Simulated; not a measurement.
**1,4-phenylene with thiolate ends, between Au (111) faces with pyramids**

Aim: how well does this molecule conduct, and through which levels?

The experiment to be reproduced. STM junctions of 1,4-benzenedithiol between gold under a temperature difference gave a thermopower of +8.7 μV/K at room temperature (Reddy et al., Science (2007), as cited in arXiv:1509.02817). A mean conductance of 0.011 G0 was reported over several thousand break junctions of 1,4-benzenedithiol on gold, and other work gave 0.011 to 0.015 G0 (as cited in arXiv:0907.4674).

Main program and level: unnamed code; DFT PBE, plane waves, PAW; relaxation of a junction, electrodes held but for their tips, in the first sound run; inputs show where later runs differ.

## (1) Set-up

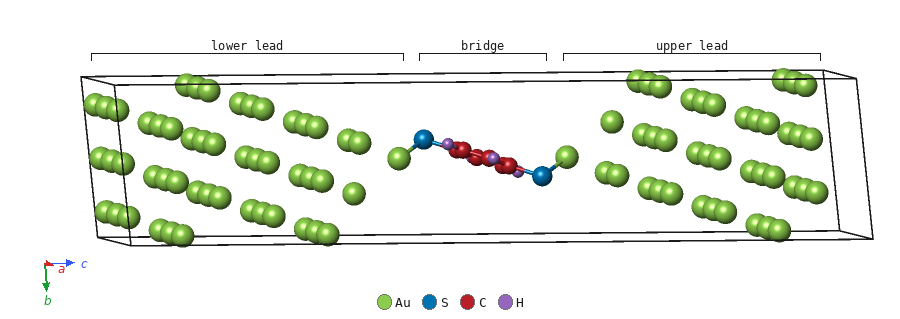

Start, viewed from the side, with the c axis across the page; gold green, sulfur blue, carbon red, hydrogen purple.

The cell holds 101 atoms: 89 Au, 2 S, 6 C and 4 H. Cell: a = 8.825 Å, b = 8.825 Å, c = 36.817 Å, α = 90.0°, β = 90.0°, γ = 60.0°. Electrodes: Au (111) 3x3 face with a four-atom pyramid; the apex atoms were set 8.332 Å apart; the free molecule is Sc1ccc(S)cc1. Regions: lower lead, 49 atoms (49 Au); bridge, 12 atoms (2 S, 6 C and 4 H); upper lead, 40 atoms (40 Au). The structure is stacked along c, and the current runs across the ab planes.

## (2) Relaxing the junction

The bridge and the electrodes' tips relax, while 81 atoms stay at the lead's spacing, so that the ends still repeat as a lead.

input.yaml

```yaml
crystal:
  lattice:
    - [8.8246926292, 0.0, 0.0]
    - [4.4123463146, 7.6424079975, 0.0]
    - [0.0, 0.0, 36.8166095504]
  atoms:
    - { symbol: Au, position: [0.5, 0.5, 0.0] }
    - { symbol: Au, position: [0.5, 0.833333333, 0.0] }
    - { symbol: Au, position: [0.5, 0.166666667, 0.0] }
    - { symbol: Au, position: [0.833333333, 0.5, 0.0] }
    - { symbol: Au, position: [0.833333333, 0.833333333, 0.0] }
    - { symbol: Au, position: [0.833333333, 0.166666667, 0.0] }
    - { symbol: Au, position: [0.166666667, 0.5, 0.0] }
    - { symbol: Au, position: [0.166666667, 0.833333333, 0.0] }
    - { symbol: Au, position: [0.166666667, 0.166666667, 0.0] }
    - { symbol: Au, position: [0.611111111, 0.611111111, 0.065236238] }
    - { symbol: Au, position: [0.611111111, 0.944444444, 0.065236238] }
    - { symbol: Au, position: [0.611111111, 0.277777778, 0.065236238] }
    - { symbol: Au, position: [0.944444444, 0.611111111, 0.065236238] }
    - { symbol: Au, position: [0.944444444, 0.944444444, 0.065236238] }
    - { symbol: Au, position: [0.944444444, 0.277777778, 0.065236238] }
    - { symbol: Au, position: [0.277777778, 0.611111111, 0.065236238] }
    - { symbol: Au, position: [0.277777778, 0.944444444, 0.065236238] }
    - { symbol: Au, position: [0.277777778, 0.277777778, 0.065236238] }
    - { symbol: Au, position: [0.722222222, 0.722222222, 0.130472477] }
    - { symbol: Au, position: [0.722222222, 0.055555556, 0.130472477] }
    - { symbol: Au, position: [0.722222222, 0.388888889, 0.130472477] }
    - { symbol: Au, position: [0.055555556, 0.722222222, 0.130472477] }
    - { symbol: Au, position: [0.055555556, 0.055555556, 0.130472477] }
    - { symbol: Au, position: [0.055555556, 0.388888889, 0.130472477] }
    - { symbol: Au, position: [0.388888889, 0.722222222, 0.130472477] }
    - { symbol: Au, position: [0.388888889, 0.055555556, 0.130472477] }
    - { symbol: Au, position: [0.388888889, 0.388888889, 0.130472477] }
    - { symbol: Au, position: [0.833333333, 0.833333333, 0.195708715] }
    - { symbol: Au, position: [0.833333333, 0.166666667, 0.195708715] }
    - { symbol: Au, position: [0.833333333, 0.5, 0.195708715] }
[... 65 atom lines left out ...]
    - { symbol: Au, position: [0.055555556, 0.722222222, 0.934763762] }
    - { symbol: Au, position: [0.055555556, 0.055555556, 0.934763762] }
    - { symbol: Au, position: [0.055555556, 0.388888889, 0.934763762] }
    - { symbol: Au, position: [0.388888889, 0.722222222, 0.934763762] }
    - { symbol: Au, position: [0.388888889, 0.055555556, 0.934763762] }
    - { symbol: Au, position: [0.388888889, 0.388888889, 0.934763762] }
kpoints:
  mp_grid: { grid: [2, 2, 1] }
scf:
  occupations: { method: fermi_dirac, width: 0.1 }
hamiltonian:
  xc: pbe
relax:
  constraints:
    - { sites: [0, 1, 2, 3, 4, 5, 6, 7, 8, 9, 10, 11, 12, 13, 14, 15, 16, 17, 18, 19, 20, 21, 22, 23, 24, 25, 26, 27, 28, 29, 30, 31, 32, 33, 34, 35, 36, 37, 38, 39, 40, 41, 42, 43, 44, 65, 66, 67, 68, 69, 70, 71, 72, 73, 74, 75, 76, 77, 78, 79, 80, 81, 82, 83, 84, 85, 86, 87, 88, 89, 90, 91, 92, 93, 94, 95, 96, 97, 98, 99, 100] }
  f_tol: 0.05
  max_steps: 35
```

Launch:

```
$ dft run input.yaml --threads 16 --pin off --max-ram 61440MiB --backend cuda --events-out ev --progress --plain --runs-dir out
```

Numbers of over 12 decimals in the logs are rounded to 6 here.

Output:

```text
Warning: the atoms were moved onto the symmetric positions of the space group found under crystal.symmetry.tolerance 1.0e-5 (fractional; no operation is sought that the atoms, as they stand in a round, miss by more than twice it, and no atom is moved by as much as it), and the run uses the moved positions. Before a round's move an operation carried an atom to 1.81e-5 Å from where it should land, the largest such dist [...]
[...]
SCF 1 converged in 8 iterations: F = -1173650.536679 eV  dr2 = 2.91e-5
[...]
relax step   2: F+E_penalty+E_count = -1173651.34298165 eV  Δ(F+E_penalty+E_count) = -8.063e-1 eV  max|allowed force component| = 7.328e-1 eV/Å  Δτ_max = 0.1997 Å  (6 SCF iters, dr2 threshold 9.12e-5 eV, accepted)
[...]
SCF 4 converged in 5 iterations: F = -1173651.597238 eV  dr2 = 9.69e-6
[...]
relax step   5: F+E_penalty+E_count = -1173651.61025367 eV  Δ(F+E_penalty+E_count) = -1.302e-2 eV  max|allowed force component| = 3.916e-2 eV/Å  Δτ_max = 0.0592 Å  (5 SCF iters, dr2 threshold 7.05e-6 eV, accepted)
[...]
SCF 7 converged in 7 iterations: F = -1173651.612392 eV  dr2 = 4.43e-8
[...]
relax step   8: F+E_penalty+E_count = -1173651.61491279 eV  Δ(F+E_penalty+E_count) = -2.521e-3 eV  max|allowed force component| = 4.143e-2 eV/Å  Δτ_max = 0.1194 Å  (9 SCF iters, accepted)
[...]
relax step  11: F+E_penalty+E_count = -1173651.62027139 eV  Δ(F+E_penalty+E_count) = -1.955e-3 eV  max|allowed force component| = 6.687e-2 eV/Å  Δτ_max = 0.0906 Å  (5 SCF iters, dr2 threshold 5.83e-6 eV, accepted)
[...]
SCF 13 converged in 5 iterations: F = -1173651.622108 eV  dr2 = 1.31e-6
[...]
relax step  14: F+E_penalty+E_count = -1173651.62366911 eV  Δ(F+E_penalty+E_count) = -1.561e-3 eV  max|allowed force component| = 6.862e-2 eV/Å  Δτ_max = 0.0311 Å  (5 SCF iters, dr2 threshold 8.39e-6 eV, accepted)
[...]
SCF converged after 8 iterations
[...]
- { symbol: Au, position: [0.611111, 0.944444, 0.260945] }
    - { symbol: Au, position: [0.611111, 0.277777778, 0.260945] }
    - { symbol: Au, position: [0.611111111, 0.611111111, 0.260945] }
    - { symbol: Au, position: [0.385973, 0.380112, 0.319547] }
    - { symbol: Au, position: [0.715946, 0.396022, 0.322152] }
    - { symbol: Au, position: [0.394001, 0.726274, 0.321066] }
    - { symbol: Au, position: [0.479684, 0.501119, 0.377633] }
    - { symbol: S, position: [0.335841, 0.468404, 0.426508] }
    - { symbol: C, position: [0.430447, 0.487021, 0.466369] }
    - { symbol: C, position: [0.577447, 0.510322, 0.467627] }
    - { symbol: C, position: [0.645497, 0.523242, 0.500515] }
    - { symbol: C, position: [0.569553, 0.512979, 0.533631] }
    - { symbol: C, position: [0.422553, 0.489678, 0.532373] }
    - { symbol: C, position: [0.354503, 0.476758, 0.499485] }
    - { symbol: S, position: [0.664159, 0.531596, 0.573492] }
    - { symbol: H, position: [0.637722, 0.517558, 0.442247] }
    - { symbol: H, position: [0.758971, 0.541391, 0.501143] }
    - { symbol: H, position: [0.362278, 0.482442, 0.557753] }
    - { symbol: H, position: [0.241029, 0.458609, 0.498857] }
    - { symbol: Au, position: [0.520316, 0.498881, 0.622367] }
    - { symbol: Au, position: [0.614027, 0.619888, 0.680453] }
    - { symbol: Au, position: [0.284054, 0.603978, 0.677848] }
    - { symbol: Au, position: [0.605999, 0.273726, 0.678934] }
    - { symbol: Au, position: [0.388889, 0.388889, 0.739055] }
    - { symbol: Au, position: [0.388889, 0.722222222, 0.739055] }
    - { symbol: Au, position: [0.388889, 0.055556, 0.739055] }
    - { symbol: Au, position: [0.722222, 0.388889, 0.739055] }
    - { symbol: Au, position: [0.722222, 0.722222222, 0.739055] }
    - { symbol: Au, position: [0.722222, 0.055556, 0.739055] }
    - { symbol: Au, position: [0.055556, 0.388889, 0.739055] }
    - { symbol: Au, position: [0.055556, 0.722222222, 0.739055] }
    - { symbol: Au, position: [0.055556, 0.055556, 0.739055] }
    - { symbol: Au, position: [0.500000, 0.500000, 0.804291285] }
    - { symbol: Au, position: [0.500000, 0.833333, 0.804291285] }
    - { symbol: Au, position: [0.5, 0.166667, 0.804291285] }
    - { symbol: Au, position: [0.833333, 0.500000, 0.804291285] }
    - { symbol: Au, position: [0.833333, 0.833333, 0.804291285] }
    - { symbol: Au, position: [0.833333, 0.166667, 0.804291285] }
    - { symbol: Au, position: [0.166667, 0.500000, 0.804291285] }
    - { symbol: Au, position: [0.166667, 0.833333, 0.804291285] }
    - { symbol: Au, position: [0.166667, 0.166667, 0.804291285] }
    - { symbol: Au, position: [0.611111111, 0.611111111, 0.869528] }
    - { symbol: Au, position: [0.611111, 0.944444, 0.869528] }
    - { symbol: Au, position: [0.611111, 0.277777778, 0.869528] }
    - { symbol: Au, position: [0.944444, 0.611111111, 0.869528] }
    - { symbol: Au, position: [0.944444, 0.944444, 0.869528] }
    - { symbol: Au, position: [0.944444, 0.277777778, 0.869528] }
    - { symbol: Au, position: [0.277778, 0.611111111, 0.869528] }
    - { symbol: Au, position: [0.277778, 0.944444, 0.869528] }
    - { symbol: Au, position: [0.277778, 0.277777778, 0.869528] }
    - { symbol: Au, position: [0.722222, 0.722222222, 0.934764] }
    - { symbol: Au, position: [0.722222, 0.055556, 0.934764] }
    - { symbol: Au, position: [0.722222, 0.388889, 0.934764] }
    - { symbol: Au, position: [0.055556, 0.722222222, 0.934764] }
    - { symbol: Au, position: [0.055556, 0.055556, 0.934764] }
    - { symbol: Au, position: [0.055556, 0.388889, 0.934764] }
    - { symbol: Au, position: [0.388889, 0.722222222, 0.934764] }
    - { symbol: Au, position: [0.388889, 0.055556, 0.934764] }
    - { symbol: Au, position: [0.388889, 0.388889, 0.934764] }
```

Wall time 31 s (1 × NVIDIA GB200 with 16 threads of Arm Neoverse V2, shared host); peak memory 2.1 GiB.

This run has no spin polarisation although its electron count is odd.

Step by step:

```csv
step,energy less that of the first step (eV),largest force component (eV/Å)
1,0.0000,1.2081
2,-0.8063,0.7328
3,-1.0242,0.3250
4,-1.0606,0.1893
5,-1.0736,0.0392
6,-1.0736,0.0394
7,-1.0757,0.0243
8,-1.0782,0.0414
9,-1.0799,0.0757
10,-1.0816,0.0764
11,-1.0836,0.0669
12,-1.0846,0.1087
13,-1.0854,0.0998
14,-1.0870,0.0686
15,-1.0897,0.0416
```

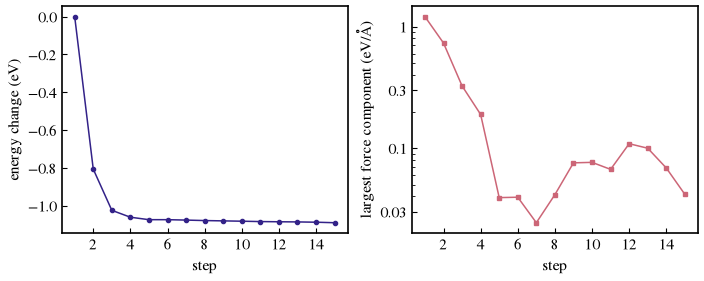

Energy and largest force along the relaxation.

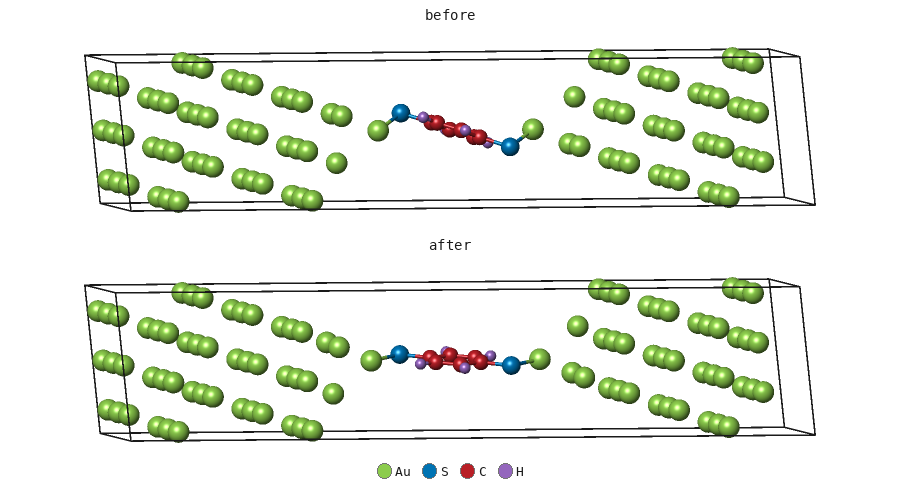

The structure before and after the relaxation, drawn at the same scale.

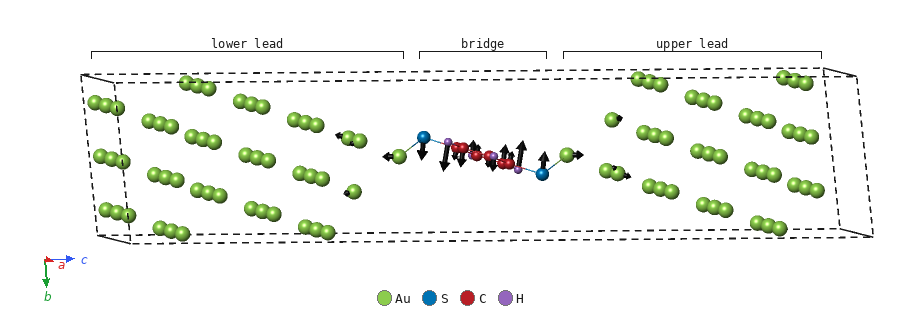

Displacements in the relaxation, exaggerated; the longest in the cell stands for 0.89 Å.

The atoms that moved most (Å):

| atom | dx | dy | dz | length |
| --- | --- | --- | --- | --- |
| H60 | 0.005 | -0.883 | 0.148 | 0.895 |
| H58 | -0.005 | 0.883 | -0.148 | 0.895 |
| S57 | 0.042 | -0.605 | 0.057 | 0.609 |
| S50 | -0.042 | 0.605 | -0.057 | 0.609 |
| C55 | -0.010 | -0.497 | 0.072 | 0.503 |
| C52 | 0.010 | 0.497 | -0.072 | 0.503 |
| H61 | 0.011 | -0.405 | 0.030 | 0.407 |
| H59 | -0.011 | 0.405 | -0.030 | 0.407 |

Numbers from this step:

```
energy at zero smearing : -1173650.8801 eV
```

The largest force component on a free atom ends at 0.042 eV/Å, under the limit of 0.05. The apex atoms end 9.02 Å apart, and their nearest bridge atoms lie at 2.30 Å (Au–S) and 2.30 Å (Au–S).

(Continued in part 2 of 3.)

[Logs are printed without paths, hosts, clocks, repeated set-up lines and the standing remarks that a program may print on its own settings, such as how far it seeks lower states.]

[Hosts, paths, dates, database ids (printed as entryN), source tags and the programs' standing remarks are cut or masked in the printed files.]
